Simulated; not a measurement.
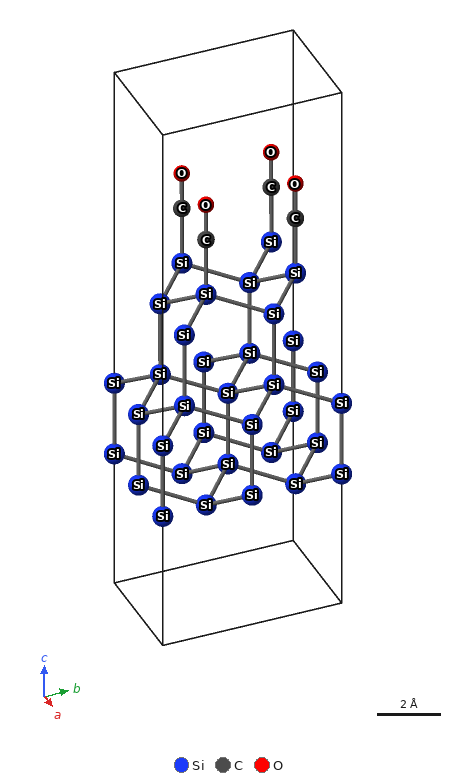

The structure as given in the input (ball-and-stick view of the 2 × 2 repeat of the cell, with the vacuum cut short, seen slightly off an axis). Near neighbours in the crystal (not all of them lie inside the picture): Si has 3 Si at 2.35 Å; Si has 4 Si at 2.34 to 2.35 Å; Si has 1 C at 1.82 Å and 3 Si at 2.35 Å; C has 1 O at 1.16 Å and 1 Si at 1.82 Å; O has 1 C at 1.16 Å.

Run report: Si6CO, single-point calculation

System: Si6CO (slab, 8 atoms in the cell).
Method: DFT, LDA, plane waves, PAW, no spin polarisation.

The structure derives from an entry of the Crystallography Open Database. Figures and captions count atoms from 1; the log counts them from 0 in places.

**Output**
```
Engine: dft, x86_64-unknown-linux-gnu
Pseudopotentials: kind: paw
Pseudopotential: Si, paw, valence charge 4, recommended cutoff 420 eV (normal), Si.paw
Pseudopotential: C, paw, valence charge 4, recommended cutoff 420 eV (normal), C.paw
Pseudopotential: O, paw, valence charge 6, recommended cutoff 420 eV (normal), O.paw
Functional definition: SPW92
  exchange = slater_x
  correlation = pw_c
Crystal: 8 atoms, lattice volume = 347.755 Å³
Basis set: ecut = 420 eV, 6751 PW (Γ)
Bands: 25, of which v1, the nominal top of the filled ones, is band 17 counted from 1 (16 counted from 0)
Symmetry: 2 space group operations
Space group: Cm (ITA 8), of the structure as read, at distance tolerance 7.0e-5 Å
k-points: 25 of 81 (time reversal used)
Non-local potential: Si, projectors of the file, l = 0: 2, l = 1: 2, l = 2: 2
Non-local potential: C, projectors of the file, l = 0: 2, l = 1: 2, l = 2: 1
Non-local potential: O, projectors of the file, l = 0: 2, l = 1: 2, l = 2: 1
PAW form: soft (Blöchl's): semilocal exchange-correlation on the pseudo side does not see the compensation charge
PAW frozen core: Si, regenerated for the run's functional, and the local potential with it (the file was generated under x = pbe(κ = 0.804, μ = 0.2195149727645171), c = pbe(β = 0.06672455060314922))
PAW frozen core: C, regenerated for the run's functional, and the local potential with it (the file was generated under x = pbe(κ = 0.804, μ = 0.2195149727645171), c = pbe(β = 0.06672455060314922))
PAW frozen core: O, regenerated for the run's functional, and the local potential with it (the file was generated under x = pbe(κ = 0.804, μ = 0.2195149727645171), c = pbe(β = 0.06672455060314922))
PAW one-centre angular grid: Si, 110 points (default); XC on 64 Gauss nodes
PAW one-centre angular grid: C, 110 points (default); XC on 64 Gauss nodes
PAW one-centre angular grid: O, 110 points (default); XC on 64 Gauss nodes
Initial density: superposition of atomic densities (neutral atoms: chi_scale 0, normalization atom), corrected by the library's trained network
Initial wavefunctions: pseudopotential atomic-orbital guess
Functional: x = slater, c = lda
SCF iter   1: F=—  HF=-4445.761277 eV  |F-HF|=—  |Δ(HF+E_count)|=         —  Δρ=9.57e-3  dr2=4.83e0  ethr=1.77e-3  p=-0.046 e·Å  D=-2.40e-2 V/Å  ΔV_dip=0.65 eV  dr2_dipole=2.88e0  V_vac-E_F(+/−)=5.75/5.10 eV  ⟨swp⟩=10.1  Hψ=4492  notcnv=0  defer=1
efield: sawtooth ramp at fractional position 0.9761 (placed from the atoms, in the widest stretch of the axis that holds none; the zero of the levels goes with the place), width 0.0400; the density the first Hamiltonian is built on has a dipole p = -0.046 e·Å; the dipole correction subtracts the counter field D = -2.40e-2 V/Å, which shifts the + side's vacuum level by +0.65 eV against the − side's; the planar-averaged density in the ramp window peaks in size at 1.5e-5 e/Å³
preconditioner: auto → LDOS  [metal: Δε(μ)=0.029 eV  Ē_g=8.115 eV  σ=0.050 eV  W_gap=0.30  n_scr=16 (ndim 8)  ℏωp=11.3 eV  f_vac=0.518  D(μ)=6.43/eV (n_scr^D=14)  β→1.0]
SCF iter   2: F=—  HF=-4445.669838 eV  |F-HF|=—  |Δ(HF+E_count)|=   9.14e-2  Δρ=2.67e-3  dr2=5.12e-1  ethr=1.77e-3  p=0.008 e·Å  D=4.25e-3 V/Å  ΔV_dip=-0.12 eV  dr2_dipole=2.66e-1  V_vac-E_F(+/−)=5.06/5.18 eV  ⟨swp⟩=1.0  Hψ=825  notcnv=0  defer=11
SCF iter   3: F=—  HF=-4445.666031 eV  |F-HF|=—  |Δ(HF+E_count)|=   3.81e-3  Δρ=1.75e-3  dr2=4.44e-2  ethr=1.51e-3  p=0.002 e·Å  D=8.83e-4 V/Å  ΔV_dip=-0.02 eV  dr2_dipole=4.88e-3  V_vac-E_F(+/−)=5.11/5.14 eV  ⟨swp⟩=1.0  Hψ=562  notcnv=0  defer=12
SCF iter   4: F=—  HF=-4445.663168 eV  |F-HF|=—  |Δ(HF+E_count)|=   2.86e-3  Δρ=7.82e-4  dr2=2.75e-2  ethr=1.31e-4  p=0.005 e·Å  D=2.61e-3 V/Å  ΔV_dip=-0.07 eV  dr2_dipole=9.58e-3  V_vac-E_F(+/−)=5.04/5.11 eV  ⟨swp⟩=1.2  Hψ=568  notcnv=0  defer=63
SCF iter   5: F=—  HF=-4445.662496 eV  |F-HF|=—  |Δ(HF+E_count)|=   6.72e-4  Δρ=5.70e-4  dr2=1.24e-2  ethr=8.07e-5  p=0.005 e·Å  D=2.65e-3 V/Å  ΔV_dip=-0.07 eV  dr2_dipole=4.03e-3  V_vac-E_F(+/−)=5.02/5.09 eV  ⟨swp⟩=1.0  Hψ=562  notcnv=0  defer=63
SCF iter   6: F=—  HF=-4445.662099 eV  |F-HF|=—  |Δ(HF+E_count)|=   3.96e-4  Δρ=2.27e-4  dr2=6.86e-4  ethr=3.66e-5  p=0.005 e·Å  D=2.71e-3 V/Å  ΔV_dip=-0.07 eV  dr2_dipole=1.91e-5  V_vac-E_F(+/−)=5.00/5.08 eV  ⟨swp⟩=1.0  Hψ=562  notcnv=0  defer=63
SCF iter   7: F=—  HF=-4445.662080 eV  |F-HF|=—  |Δ(HF+E_count)|=   1.92e-5  Δρ=1.08e-4  dr2=8.37e-5  ethr=2.02e-6  p=0.006 e·Å  D=2.89e-3 V/Å  ΔV_dip=-0.08 eV  dr2_dipole=2.86e-6  V_vac-E_F(+/−)=4.99/5.07 eV  ⟨swp⟩=2.2  Hψ=871  notcnv=0  defer=63
SCF iter   8: F=—  HF=-4445.662143 eV  |F-HF|=—  |Δ(HF+E_count)|=   6.32e-5  Δρ=2.96e-5  dr2=2.05e-5  ethr=2.46e-7  p=0.006 e·Å  D=2.96e-3 V/Å  ΔV_dip=-0.08 eV  dr2_dipole=9.83e-6  V_vac-E_F(+/−)=4.99/5.07 eV  ⟨swp⟩=2.3  Hψ=944  notcnv=0  defer=61
SCF iter   9: F=—  HF=-4445.662144 eV  |F-HF|=—  |Δ(HF+E_count)|=   1.02e-6  Δρ=1.39e-5  dr2=1.59e-6  ethr=6.03e-8  p=0.006 e·Å  D=2.93e-3 V/Å  ΔV_dip=-0.08 eV  dr2_dipole=1.14e-8  V_vac-E_F(+/−)=4.99/5.07 eV  ⟨swp⟩=1.2  Hψ=571  notcnv=0  defer=61
SCF iter  10: F=—  HF=-4445.662144 eV  |F-HF|=—  |Δ(HF+E_count)|=   1.03e-8  Δρ=4.29e-6  dr2=3.31e-7  ethr=4.68e-9  p=0.006 e·Å  D=2.91e-3 V/Å  ΔV_dip=-0.08 eV  dr2_dipole=5.70e-8  V_vac-E_F(+/−)=4.99/5.06 eV  ⟨swp⟩=2.2  Hψ=951  notcnv=0  defer=61
SCF iter  11: F=-4445.662144 eV  HF=-4445.662144 eV  |F-HF|=2.17e-8  |Δ(HF+E_count)|=   6.61e-8  Δρ=1.32e-6  dr2=2.82e-8  ethr=2.94e-10  p=0.006 e·Å  D=2.90e-3 V/Å  ΔV_dip=-0.08 eV  dr2_dipole=6.10e-10  V_vac-E_F(+/−)=4.99/5.06 eV  ⟨swp⟩=13.1  Hψ=3208  notcnv=0
SCF 1 converged in 11 iterations: F = -4445.662144 eV  dr2 = 2.82e-8
  greatest PAW one-centre occupation: 0.884 electrons in one spin orbital (limit 2), on the O atom at site 7 (counted from 0), in its partial waves of l = 0
```

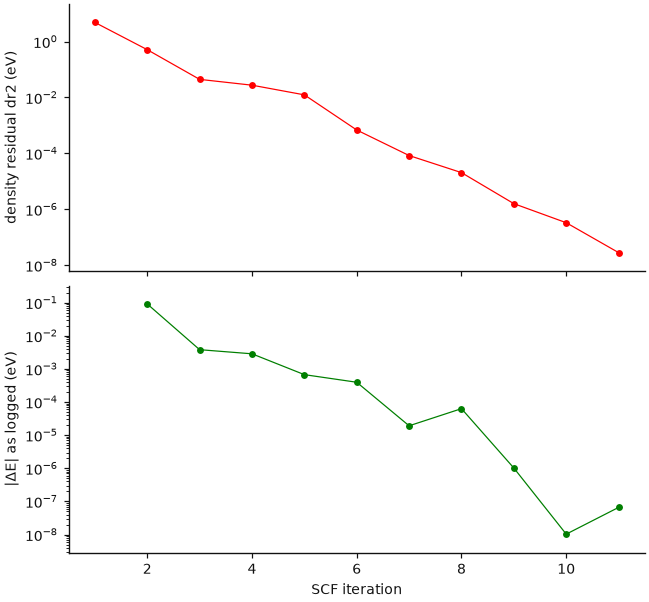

Convergence of the self-consistent field: density residual dr2 and size of the energy change against the SCF iteration. The residual falls at every step.

```
SCF converged after 11 iterations
Free energy (F): -4445.662144 eV
Harris-Foulkes:  -4445.662144 eV  (|F-HF|=2.17e-8)
Internal energy: -4445.650756 eV  (E = F + TS)
E sigma→0 (E₀):  -4445.656450 eV
Entropy (-TS):   -0.011388 eV (-1.424 meV/atom)
Fermi energy:    -0.432441 eV
Dipole field:    D = 0.002873 V/Å  (p = 0.005522 e·Å, saw-weighted, corrected)
Work function:   Φ+ = 4.9857 eV   Φ− = 5.0639 eV
Levels:          The Fermi level and band energies are counted from a zero that moves with the ramp; work functions are not
--- Per-component energies (eV) ---
  E_band       = -253.776783
  E_kinetic    = 497.874775
  E_local      = -12164.387878  (includes V_loc(G=0)·N_el)
  E_nonlocal   = 241.874092
  E_hartree    = 5829.469566
  E_xc         = -443.019245
  E_vxc        = -427.342600  (∫ρ·V_xc dr)
  E_paw        = -3154.910794  (= ΣΔE_a)
  E_vpaw       = -60.702559  (= ΣTr[D̂ρ^β])
  E_aug_tail   = 0.000530  (compensation charges beyond the density's cutoff)
  E_efield     = 0.000008  (sawtooth field / dipole correction)
  E_vefield    = -0.027614  (∫n·V_field dr)
  E_ewald      = 4746.782451
  E_core_change = 0.665738  (= ΣΔE_core)
  E_smearing   = -0.011388  (= −TS)
  E_closure    = -0.000000  (closes the sum)
  Σ components = -4445.662144   (vs F -4445.662144, Δ=0.00e0)
--- Forces (eV/Å), atoms counted from 1 ---
  atom   1  Si    -0.00026607    -0.00015362     0.71217874
  atom   2  Si     0.00050215     0.00028992    -0.55390809
  atom   3  Si    -0.00182771    -0.00105523    -0.04865000
  atom   4  Si    -0.00073589    -0.00042486     0.00112585
  atom   5  Si     0.00090187     0.00052070     0.01171536
  atom   6  Si    -0.00008896    -0.00005136     0.14610270
  atom   7  C      0.00085971     0.00049635     0.41148928
  atom   8  O      0.00065479     0.00037804    -0.68050901
  max |Σ_I F_I| component: 4.55e-4 eV/Å
--- Band table (eV; the first three rows and the last of 25) ---
  k-point 0: bands = ["-24.8295", "-13.3445", "-12.0948", "-10.9097", "-10.2072", "-8.7071", "-7.7280", "-7.7262", "-6.0780", "-3.5377", "-2.3305", "-2.3247", "-1.5236", "-1.5232", "-0.6347", "-0.6347", "-0.3587", "0.2933", "0.5372", "0.5437", "1.1328", "2.2424", "2.4707", "2.4717", "2.5039"]
  k-point 1: bands = ["-24.8256", "-13.2342", "-11.9658", "-10.7994", "-10.1250", "-8.6803", "-7.7952", "-7.7431", "-6.0321", "-3.6000", "-3.2359", "-2.5972", "-2.4937", "-1.7660", "-1.5831", "-0.8464", "-0.3831", "0.2937", "0.5915", "1.0493", "1.6447", "2.1664", "2.4748", "2.7164", "2.8113"]
  k-point 2: bands = ["-24.8157", "-12.9267", "-11.5916", "-10.5018", "-9.8578", "-8.6112", "-7.9722", "-7.7805", "-6.0655", "-4.8530", "-4.0401", "-3.6965", "-3.1013", "-2.7726", "-2.2516", "-1.3019", "-0.5860", "0.0222", "0.5994", "0.8871", "1.3197", "1.9550", "2.7184", "3.3422", "3.4318"]
  k-point 24: bands = ["-24.7948", "-12.1078", "-10.2082", "-9.5629", "-9.1656", "-8.4783", "-8.0890", "-7.8950", "-7.4852", "-7.0674", "-6.7068", "-4.4355", "-3.9675", "-3.6348", "-3.1099", "-2.5503", "-0.8079", "-0.3382", "0.2798", "0.7928", "1.1994", "1.7176", "2.4687", "2.7328", "3.4624"]
```

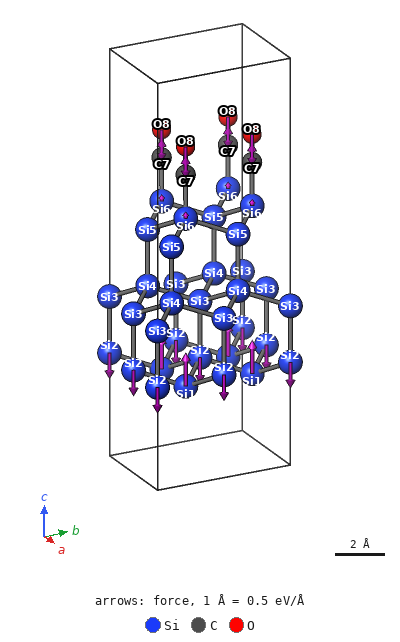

Forces on the atoms as pink arrows (ball-and-stick view of the 2 × 2 repeat of the cell, with the vacuum cut short, seen slightly off an axis; atoms are numbered from 1 in the order of the input); the smallest are left out. The largest act on Si1 (0.71 eV/Å); O8 (0.68 eV/Å); Si2 (0.55 eV/Å); C7 (0.41 eV/Å). The geometry is not a stationary point of this energy.

The run was set up as follows.

**Input**
```yaml
crystal:
  lattice:
    - [3.8417168278, 0.0, 0.0]
    - [-1.9208584139, 3.327024367, 0.0]
    - [0.0, 0.0, 27.2076844733]
  atoms:
    - { symbol: Si, position: [0.3333333333, 0.6666666666, 0.3124117383] }
    - { symbol: Si, position: [0.0, 0.0, 0.3412340059] }
    - { symbol: Si, position: [0.0, 0.0, 0.4277008088] }
    - { symbol: Si, position: [0.6666346297, 0.3333173148, 0.4552348708] }
    - { symbol: Si, position: [0.6644834867, 0.3322417433, 0.5417287397] }
    - { symbol: Si, position: [0.331018672, 0.665509336, 0.5700054718] }
    - { symbol: C, position: [0.3294640444, 0.6647320222, 0.6369745066] }
    - { symbol: O, position: [0.3291432155, 0.6645716078, 0.6797003684] }
basis:
  ecutwfc: 420
  ecutrho_ratio: 6
kpoints:
  mp_grid: { grid: [9, 9, 1] }
hamiltonian:
  xc: lda
scf:
  occupations: { method: gaussian, width: 0.05 }
output:
  forces: true
  eigenvalues: true
efield:
  axis: 3
  dipole_correction: true
  ramp_width: 0.04
```

Run as:
```bash
dft run input.yaml --threads 1 --pin off --max-ram 2560MiB --backend cpu --events-out ev --progress --plain --runs-dir out
```

**Key numbers**

```json
{"quantity": "outcome", "value": "converged"}
{"quantity": "electrons treated", "value": "34"}
{"quantity": "free energy", "value": "−4445.6621 eV"}
{"quantity": "Fermi energy", "value": "−0.432 eV"}
{"quantity": "gap on the k-point mesh", "value": "none (metallic)"}
{"quantity": "largest force (length of the vector)", "value": "0.712 eV/Å"}
{"quantity": "hardware", "value": "1 thread of Intel Xeon @ 2.70GHz, 189 GiB of memory available, shared host"}
{"quantity": "wall time", "value": "27 s"}
{"quantity": "peak memory", "value": "0.58 GiB"}
```

**Remarks**

Settings chosen away from the usual ones: hamiltonian.xc set to lda (from pbesol); basis.ecutrho_ratio set to 6.
